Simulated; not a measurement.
# Run report: CH5BOSi, single-point calculation

CH5BOSi, computed with RHF-CCSD(T), frozen core/def2-TZVPP.

The geometry comes from this level: PBE0-D4/def2-TZVP.

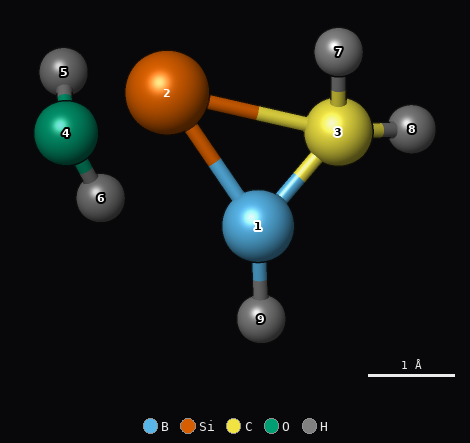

**Figure 1.** The input geometry (ball-and-stick view, seen at a tilt; atoms are numbered from 1 in the order of the input).

Input file:
```yaml
crystal:
  periodic: [false, false, false]
  atoms:
    - {symbol: B, position_ang: [-0.010489, -0.544305, 1.126553]}
    - {symbol: Si, position_ang: [1.296206, -0.246089, -0.238592]}
    - {symbol: C, position_ang: [-0.396033, -1.462716, 0.049760]}
    - {symbol: O, position_ang: [0.634038, 1.800611, -0.496647]}
    - {symbol: H, position_ang: [0.401094, 2.008738, -1.407727]}
    - {symbol: H, position_ang: [-0.154999, 1.922243, 0.044839]}
    - {symbol: H, position_ang: [0.305782, -2.041177, -0.580239]}
    - {symbol: H, position_ang: [-1.408617, -1.759793, -0.222995]}
    - {symbol: H, position_ang: [-0.700864, -0.024785, 1.948932]}
basis:
  gaussian: {orbitals: def2-TZVPP}
correlation: {method: ccsd_t}
```

Machine: 2 threads of Arm Neoverse V1, 95 GiB of memory available, shared host.

Launched with:
```bash
dft run in.yaml --threads 2 --pin off --events-out ev --progress --plain --max-ram 4352MiB
```

The program's output:
```
Functional definition: HF
  name "HF"
  cite "Fock, Z. Phys. 61, 126 (1930) doi:10.1007/BF01340294"
  parent pbe
  exchange = exact_x
  correlation = 0
1212 factors; integrals over basis functions are off by at most 1.0e-3 eV
mean field evaluation 1: about -11674.9883 eV, gradient 4.1e1 eV
mean field evaluation 2: about -11675.2162 eV, gradient 4.1e1 eV
mean field evaluation 4: about -11679.5188 eV, gradient 3.7e0 eV
mean field evaluation 8: about -11679.5943 eV, gradient 2.9e-1 eV
mean field evaluation 16: about -11679.5951 eV, gradient 2.3e-6 eV
mean field evaluation 32: about -11672.9854 eV, gradient 9.7e0 eV
mean field evaluation 64: about -11670.8641 eV, gradient 2.3e-3 eV
mean field -11679.59508871 eV, -429.2172027963 hartree, gradient 2.3e-6 eV, S^2 0.000000; 0 other end points of the search recorded, 0 dependent functions left out
8 core orbitals not correlated: weight in the atoms' cores, before any rotation towards them, 1.000 or more for the frozen orbitals, at most 0.000 for the correlated occupied ones
reference -11679.59508871 eV, -429.2172027963 hartree; 11, 11 occupied and 186, 186 virtual orbitals, 1212 factors
second order -17.42869088 eV of doubles, -0.00000000 eV of singles
cycle   1  -17.78853766 eV  change   -3.6e-1 eV  update   9.7e-2
cycle   2  -18.25706106 eV  change   -4.7e-1 eV  update   3.0e-2
cycle   3  -18.34712110 eV  change   -9.0e-2 eV  update   1.5e-2
cycle   4  -18.33791586 eV  change    9.2e-3 eV  update   4.2e-3
cycle   5  -18.33741492 eV  change    5.0e-4 eV  update   2.1e-3
cycle   6  -18.33794607 eV  change   -5.3e-4 eV  update   8.9e-4
cycle   7  -18.33749628 eV  change    4.5e-4 eV  update   3.8e-4
cycle   8  -18.33757560 eV  change   -7.9e-5 eV  update   1.5e-4
cycle   9  -18.33763938 eV  change   -6.4e-5 eV  update   5.6e-5
cycle  10  -18.33760574 eV  change    3.4e-5 eV  update   2.5e-5
cycle  11  -18.33762195 eV  change   -1.6e-5 eV  update   1.2e-5
```

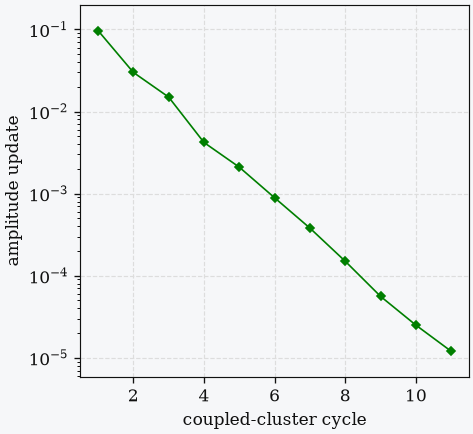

**Figure 2.** Convergence of the coupled-cluster equations: amplitude update against the coupled-cluster cycle. The residual falls at every step.

```
perturbative correction -0.82251616 eV, -0.0302269113 hartree
Total energy: -11698.75522682 eV, -429.9213248846 hartree
```

Results in brief:

| quantity | value |
| --- | --- |
| outcome | converged |
| total energy | −11698.7552 eV |
| mean-field energy | −11679.5951 eV |
| CCSD correlation | −18.3376 eV |
| (T) correction | −0.8225 eV |
| T1 diagnostic | 0.013 |
| SCF solution under orbital rotations | stable |
| wall time | 90 s (CPU time 2.9 min) |
| peak memory | 2.6 GiB |
